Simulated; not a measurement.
CH7NOSn: molecular dynamics (part 1 of 2)

The run: molecular dynamics of CH7NOSn. Method and program: RKS BLYP/def2-SVP.

The geometry comes from this level: PBE0-D4/def2-TZVP. Figures and captions count atoms from 1; the log counts them from 0 in places.

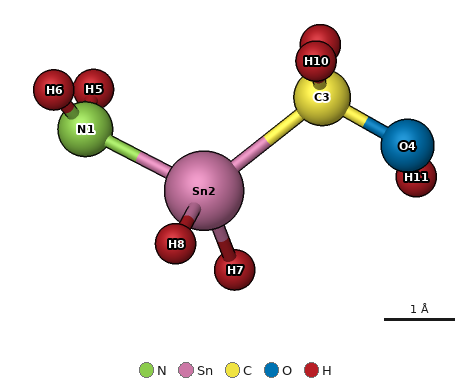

Fig. 1: The input geometry (ball-and-stick view, seen on its broad side; atoms are numbered from 1 in the order of the input). Sticks mark near contacts. Bond lengths as drawn: C–H 1.09 to 1.10 Å, C–O 1.42 Å, C–Sn 2.18 Å, H–N 1.01 Å, H–O 0.96 Å, H–Sn 1.71 to 1.72 Å and N–Sn 2.03 Å.

Key numbers:

| quantity | value |
| --- | --- |
| outcome | finished |
| mean temperature over the second half | 952 K |
| trajectory | 20 steps, 20 fs |
| ensemble | nvt_nose_hoover |
| temperature in the input | 1500 K |
| time step | 1 fs |
| potential energy (last step) | −10510.5598 eV |
| SCF solution under orbital rotations (last step) | stable |
| largest force (length of the vector) (last step) | 6.133 eV/Å |
| dipole moment (last step) | 0.94 D |
| hardware | 4 threads of Arm Neoverse V2, 23 GiB of memory available, shared host |
| wall time | 21 s (CPU time 75 s) |
| peak memory | 0.14 GiB |

Remarks:

So short a trajectory is not equilibrated. The temperature stays far from the 1500 K of the thermostat over the second half: the run isn't equilibrated.

Input file:
```yaml
crystal:
  periodic: [false, false, false]
  atoms:
    - {symbol: N, position_ang: [-2.119794, 0.815573, 0.153831]}
    - {symbol: Sn, position_ang: [-0.631379, -0.564878, 0.294966]}
    - {symbol: C, position_ang: [1.375182, 0.212450, -0.056430]}
    - {symbol: O, position_ang: [2.299055, -0.813492, -0.368191]}
    - {symbol: H, position_ang: [-2.089348, 1.372970, -0.689998]}
    - {symbol: H, position_ang: [-2.157072, 1.451807, 0.939609]}
    - {symbol: H, position_ang: [-0.923512, -1.719639, -0.939537]}
    - {symbol: H, position_ang: [-0.792524, -1.253603, 1.848957]}
    - {symbol: H, position_ang: [1.340684, 0.987844, -0.831872]}
    - {symbol: H, position_ang: [1.732775, 0.685994, 0.858960]}
    - {symbol: H, position_ang: [2.031334, -1.232026, -1.189895]}
basis:
  gaussian: {orbitals: def2-SVP}
hamiltonian: {xc: {name: BLYP}}
md: {timestep: 1 fs, n_steps: 20, ensemble: nvt_nose_hoover, temperature: 1500, initial_velocities: maxwell_boltzmann, seed: 290}
```

Launched with:
```bash
dft run in.yaml --threads 4 --pin off --events-out ev --progress --plain --max-ram 10444MiB
```

The program's output:
```
Functional definition: BLYP
  name "BLYP"
  cite "Becke, Phys. Rev. A 38, 3098 (1988) doi:10.1103/PhysRevA.38.3098"
  cite "Lee, Yang & Parr, Phys. Rev. B 37, 785 (1988) doi:10.1103/PhysRevB.37.785"
  parameter beta = 0.0042
  parameter a = 0.04918
  parameter b = 0.132
  parameter c = 0.2533
  parameter d = 0.349
  exchange = b88_x(beta = beta)
  correlation = lyp_c(a = a, b = b, c = c, d = d)
1170 factors; their error is unknown
mean field evaluation 1: about -10495.5629 eV, gradient 8.6e1 eV
mean field evaluation 2: about -10413.7992 eV, gradient 1.7e2 eV
mean field evaluation 4: about -10510.1449 eV, gradient 2.3e1 eV
mean field evaluation 8: about -10511.3822 eV, gradient 1.7e-1 eV
mean field evaluation 16: about -10511.3462 eV, gradient 9.2e-4 eV
mean field -10511.34618597 eV, -386.2848474882 hartree, gradient 7.4e-5 eV, S^2 0.000000; 0 other end points of the search recorded, 0 dependent functions left out
the calculation of the forces begins
reference -10511.34655089 eV, -386.2848608986 hartree; 25, 25 occupied and 78, 78 virtual orbitals, 1170 factors
md step     0: t =     0.00 fs  T =  1500.0 K  F+E_penalty+E_count = -10511.34618597 eV  E_kin = 1.745010 eV  conserved = -10509.60117599 eV  (29 SCF iters)
these checks for a lower state are left out or cut short: starts, cluster_reference, orbital_swaps, neighbouring_geometries, increment
1170 factors; their error is unknown
mean field -10511.21048502 eV, -386.2798605702 hartree, gradient 1.1e-5 eV, S^2 0.000000; 0 other end points of the search recorded, 0 dependent functions left out
[... from here on the field's lines of each further geometry are left out, up to the last ...]
md step     1: t =     1.00 fs  T =  1398.5 K  F+E_penalty+E_count = -10511.21048502 eV  E_kin = 1.626972 eV  conserved = -10509.58351540 eV  (29 SCF iters)
md step     2: t =     2.00 fs  T =  1288.7 K  F+E_penalty+E_count = -10511.08206927 eV  E_kin = 1.499232 eV  conserved = -10509.58286341 eV  (29 SCF iters)
md step     3: t =     3.00 fs  T =  1197.7 K  F+E_penalty+E_count = -10510.98632180 eV  E_kin = 1.393321 eV  conserved = -10509.59308879 eV  (29 SCF iters)
md step     4: t =     4.00 fs  T =  1042.4 K  F+E_penalty+E_count = -10510.80083512 eV  E_kin = 1.212649 eV  conserved = -10509.58838369 eV  (31 SCF iters)
md step     5: t =     5.00 fs  T =   864.5 K  F+E_penalty+E_count = -10510.58468685 eV  E_kin = 1.005667 eV  conserved = -10509.57937727 eV  (30 SCF iters)
md step     6: t =     6.00 fs  T =   770.5 K  F+E_penalty+E_count = -10510.47184033 eV  E_kin = 0.896316 eV  conserved = -10509.57609950 eV  (30 SCF iters)
md step     7: t =     7.00 fs  T =   804.0 K  F+E_penalty+E_count = -10510.51467150 eV  E_kin = 0.935340 eV  conserved = -10509.58020412 eV  (30 SCF iters)
md step     8: t =     8.00 fs  T =   910.1 K  F+E_penalty+E_count = -10510.64739111 eV  E_kin = 1.058777 eV  conserved = -10509.58990321 eV  (30 SCF iters)
md step     9: t =     9.00 fs  T =   973.2 K  F+E_penalty+E_count = -10510.72522664 eV  E_kin = 1.132109 eV  conserved = -10509.59495179 eV  (30 SCF iters)
md step    10: t =    10.00 fs  T =   956.0 K  F+E_penalty+E_count = -10510.69174543 eV  E_kin = 1.112155 eV  conserved = -10509.58206210 eV  (30 SCF iters)
md step    11: t =    11.00 fs  T =   976.6 K  F+E_penalty+E_count = -10510.71278700 eV  E_kin = 1.136169 eV  conserved = -10509.57980994 eV  (31 SCF iters)
md step    12: t =    12.00 fs  T =  1054.9 K  F+E_penalty+E_count = -10510.81691570 eV  E_kin = 1.227257 eV  conserved = -10509.59369183 eV  (30 SCF iters)
md step    13: t =    13.00 fs  T =  1060.1 K  F+E_penalty+E_count = -10510.82356681 eV  E_kin = 1.233299 eV  conserved = -10509.59525026 eV  (30 SCF iters)
md step    14: t =    14.00 fs  T =   963.1 K  F+E_penalty+E_count = -10510.70117806 eV  E_kin = 1.120413 eV  conserved = -10509.58672723 eV  (30 SCF iters)
md step    15: t =    15.00 fs  T =   861.1 K  F+E_penalty+E_count = -10510.57362143 eV  E_kin = 1.001702 eV  conserved = -10509.57884224 eV  (30 SCF iters)
md step    16: t =    16.00 fs  T =   852.3 K  F+E_penalty+E_count = -10510.56185544 eV  E_kin = 0.991509 eV  conserved = -10509.57825738 eV  (30 SCF iters)
md step    17: t =    17.00 fs  T =   940.0 K  F+E_penalty+E_count = -10510.67218692 eV  E_kin = 1.093558 eV  conserved = -10509.58766424 eV  (30 SCF iters)
md step    18: t =    18.00 fs  T =  1006.6 K  F+E_penalty+E_count = -10510.76088393 eV  E_kin = 1.171068 eV  conserved = -10509.60015906 eV  (29 SCF iters)
md step    19: t =    19.00 fs  T =   939.8 K  F+E_penalty+E_count = -10510.67163643 eV  E_kin = 1.093325 eV  conserved = -10509.59004057 eV  (29 SCF iters)
the calculation of the forces begins
reference -10510.55978570 eV, -386.2559478112 hartree; 25, 25 occupied and 78, 78 virtual orbitals, 1170 factors
1170 factors; their error is unknown
mean field evaluation 192: about -10510.5966 eV, gradient 3.1e-2 eV
mean field -10510.55942853 eV, -386.2559346855 hartree, gradient 1.0e-5 eV, S^2 0.000000; 1 other end points of the search recorded, 0 dependent functions left out
the calculation of the forces begins
reference -10510.55978570 eV, -386.2559478112 hartree; 25, 25 occupied and 78, 78 virtual orbitals, 1170 factors
md step    20: t =    20.00 fs  T =   856.1 K  F+E_penalty+E_count = -10510.55942853 eV  E_kin = 0.995898 eV  conserved = -10509.57661815 eV  (30 SCF iters)
```

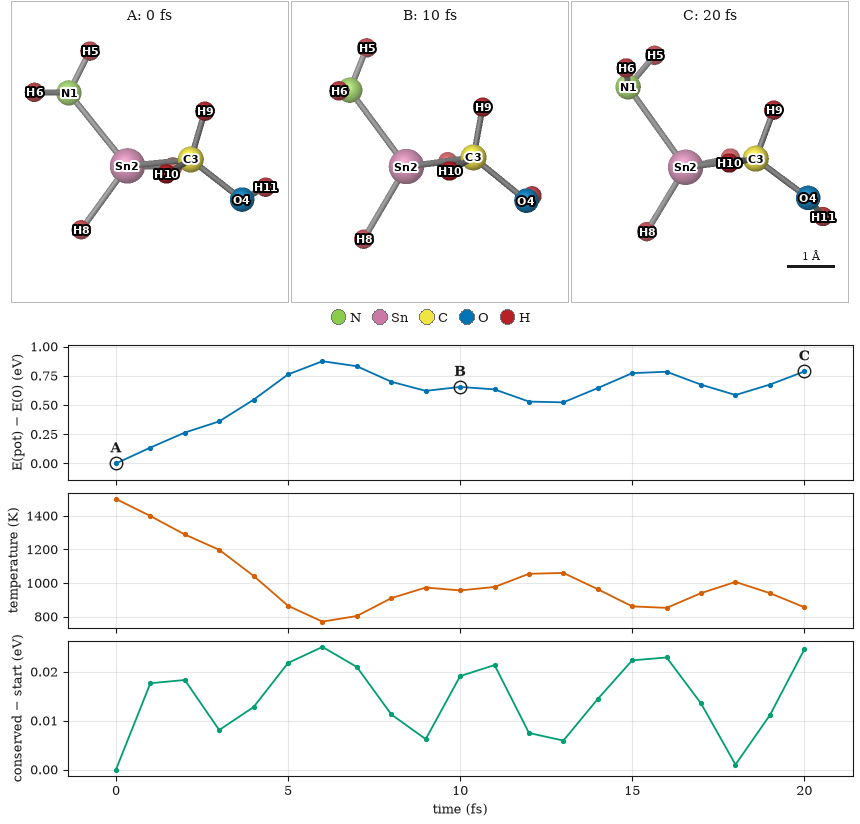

Fig. 2: Frames of the molecular dynamics (ball-and-stick, seen at a tilt) above the curves, on which the letters mark them. The trajectory kept here has 21 frames over 20 fs. The temperature starts at 1500 K, ranges from 770 to 1500 K and averages 952 K over the second half. The potential energy ends 0.787 eV above its first value. The conserved quantity stays within 0.025 eV. After an unweighted best fit of the last frame on the first, the root-mean-square displacement is 0.38 Å, and H6 has moved furthest (0.67 Å).

```
Total energy: -10510.55978570 eV, -386.2559478112 hartree
Atom 0 at    -2.050909     1.027400     0.175520 Å, force    -0.326550    -1.138657     0.106405 eV/Å
Atom 1 at    -0.686516    -0.612854     0.312855 Å, force     1.081894     1.625909    -1.237108 eV/Å
Atom 2 at     1.541469     0.301475    -0.091711 Å, force    -1.590903    -2.387149    -2.386622 eV/Å
Atom 3 at     2.492006    -0.696704    -0.432635 Å, force     2.284719     5.122448     2.480647 eV/Å
Atom 4 at    -2.229351     1.072651    -0.828540 Å, force    -0.339887    -0.067572    -0.563155 eV/Å
Atom 5 at    -1.591232     1.910741     0.335109 Å, force     0.629693     0.823554     0.513843 eV/Å
Atom 6 at    -1.076911    -1.607470    -1.061766 Å, force     0.027944    -0.023825    -0.180388 eV/Å
Atom 7 at    -1.008023    -1.619709     1.589223 Å, force    -0.161197    -0.505372     1.123987 eV/Å
Atom 8 at     1.400601     0.923192    -1.014318 Å, force    -0.410539     0.158458     0.408985 eV/Å
Atom 9 at     1.800937     0.941309     0.727642 Å, force     0.741668     0.347822     1.104997 eV/Å
Atom 10 at     2.338551    -1.535355    -0.716050 Å, force    -1.936844    -3.955616    -1.371592 eV/Å
Dipole moment:     0.142590     0.014510    -0.132794 e Å
```

Trajectory as extended XYZ (Å, eV, eV/Å), 21 frames, from step=0 to step=20:
```
11
Properties=species:S:1:pos:R:3:forces:R:3 step=0 time_fs=0.0 energy=-10511.34619 temperature=1500.0
N    -2.1198    0.8156    0.1538   -0.7530  -0.2458  -0.0061
Sn   -0.6314   -0.5649    0.2950    0.1768  -0.3056   0.0984
C     1.3752    0.2124   -0.0564    0.2722  -0.1723  -0.1751
O     2.2991   -0.8135   -0.3682    0.6340  -0.1514   0.6371
H    -2.0893    1.3730   -0.6900    0.0037   0.3975  -0.5854
H    -2.1571    1.4518    0.9396   -0.0323   0.4567   0.5414
H    -0.9235   -1.7196   -0.9395   -0.0692  -0.2765  -0.2572
H    -0.7925   -1.2536    1.8490   -0.0504  -0.1920   0.3443
H     1.3407    0.9878   -0.8319   -0.0845   0.5081  -0.3899
H     1.7328    0.6860    0.8590    0.1414   0.2945   0.4967
H     2.0313   -1.2320   -1.1899   -0.2387  -0.3132  -0.7042
11
Properties=species:S:1:pos:R:3:forces:R:3 step=1 time_fs=1.0 energy=-10511.21048 temperature=1398.5
N    -2.1147    0.8225    0.1492   -0.7042  -1.2505   0.6573
Sn   -0.6344   -0.5666    0.2966    0.2738  -0.2762  -0.7098
C     1.3790    0.2186   -0.0667    0.6915   0.0220   0.9984
O     2.3170   -0.8108   -0.3684    0.7018   0.9087   1.6717
H    -2.1170    1.3601   -0.6797    0.0230   0.9889  -1.5683
H    -2.0738    1.4473    0.9272   -0.0891   0.9385   0.9905
H    -0.9550   -1.7259   -0.9514    0.0183  -0.1182  -0.1215
H    -0.8053   -1.2799    1.7940   -0.1064  -0.3962   0.8906
H     1.3189    1.0030   -0.8318    0.0553   0.4312  -0.4257
H     1.7655    0.6827    0.8696   -0.2751   0.1495  -0.1340
H     1.9685   -1.1999   -1.1377   -0.5890  -1.3977  -2.2492
11
Properties=species:S:1:pos:R:3:forces:R:3 step=2 time_fs=2.0 energy=-10511.08207 temperature=1288.7
N    -2.1102    0.8285    0.1451   -0.6353  -1.2313   1.2464
Sn   -0.6375   -0.5684    0.2982    0.3663  -0.2655  -1.4252
C     1.3833    0.2248   -0.0762    1.0217   0.3674   1.8466
O     2.3354   -0.8075   -0.3675    0.1650   0.9882   0.9728
H    -2.1444    1.3567   -0.6844    0.0177   1.0954  -1.7372
H    -1.9915    1.4517    0.9244   -0.1514   0.8936   0.7007
H    -0.9864   -1.7332   -0.9645    0.1119   0.0361   0.0136
H    -0.8191   -1.3100    1.7475   -0.1612  -0.5870   1.3417
H     1.2976    1.0222   -0.8359    0.1931   0.2111  -0.3066
H     1.7956    0.6809    0.8790   -0.6308   0.0688  -0.6312
H     1.9000   -1.1811   -1.1070   -0.2969  -1.5768  -2.0217
11
Properties=species:S:1:pos:R:3:forces:R:3 step=3 time_fs=3.0 energy=-10510.98632 temperature=1197.7
N    -2.1060    0.8338    0.1418   -0.5119  -0.2525   1.3813
Sn   -0.6405   -0.5702    0.2997    0.4441  -0.3190  -1.8967
C     1.3884    0.2312   -0.0843    1.2108   0.7028   2.2660
O     2.3538   -0.8036   -0.3661   -1.1987   0.3645  -0.8337
H    -2.1716    1.3638   -0.7058    0.0962   0.6327  -0.9361
H    -1.9105    1.4647    0.9282   -0.3656   0.4649  -0.1117
H    -1.0167   -1.7403   -0.9774    0.2045   0.1688   0.1307
H    -0.8344   -1.3457    1.7139   -0.1959  -0.6904   1.5703
H     1.2781    1.0435   -0.8428    0.3196  -0.0936  -0.0983
H     1.8197    0.6797    0.8823   -0.8621   0.0769  -0.8945
H     1.8287   -1.1775   -1.0956    0.8590  -1.0552  -0.5773
11
Properties=species:S:1:pos:R:3:forces:R:3 step=4 time_fs=4.0 energy=-10510.80084 temperature=1042.4
N    -2.1022    0.8388    0.1394   -0.3767   0.9583   1.1577
Sn   -0.6434   -0.5720    0.3010    0.4881  -0.4800  -2.0461
C     1.3945    0.2382   -0.0905    1.2569   0.8943   2.3032
O     2.3716   -0.7995   -0.3651   -2.5720  -0.2072  -2.2548
H    -2.1980    1.3770   -0.7361    0.2768  -0.0307   0.2153
H    -1.8331    1.4822    0.9309   -0.6972   0.0004  -0.9285
H    -1.0450   -1.7457   -0.9891    0.2882   0.2711   0.2221
H    -0.8516   -1.3880    1.6953   -0.1928  -0.6455   1.5086
H     1.2618    1.0638   -0.8507    0.4248  -0.3977   0.1115
H     1.8355    0.6792    0.8771   -0.9478   0.1621  -0.9099
H     1.7655   -1.1839   -1.0898    2.0517  -0.5251   0.6210
11
Properties=species:S:1:pos:R:3:forces:R:3 step=5 time_fs=5.0 energy=-10510.58469 temperature=864.5
N    -2.0987    0.8445    0.1379   -0.2586   1.8434   0.8689
Sn   -0.6463   -0.5739    0.3022    0.4854  -0.7488  -1.9104
C     1.4017    0.2460   -0.0948    1.1669   0.8778   2.0423
O     2.3877   -0.7956   -0.3656   -3.4600  -0.4857  -2.8978
H    -2.2216    1.3899   -0.7644    0.4790  -0.5511   1.1108
H    -1.7624    1.4996    0.9248   -1.0220  -0.2954  -1.4402
H    -1.0706   -1.7485   -0.9987    0.3570   0.3405   0.2862
H    -0.8707   -1.4365    1.6912   -0.1472  -0.4467   1.1957
H     1.2495    1.0804   -0.8576    0.4984  -0.6305   0.2564
H     1.8423    0.6803    0.8632   -0.8837   0.3111  -0.6837
H     1.7221   -1.1954   -1.0781    2.7849  -0.2144   1.1717
```
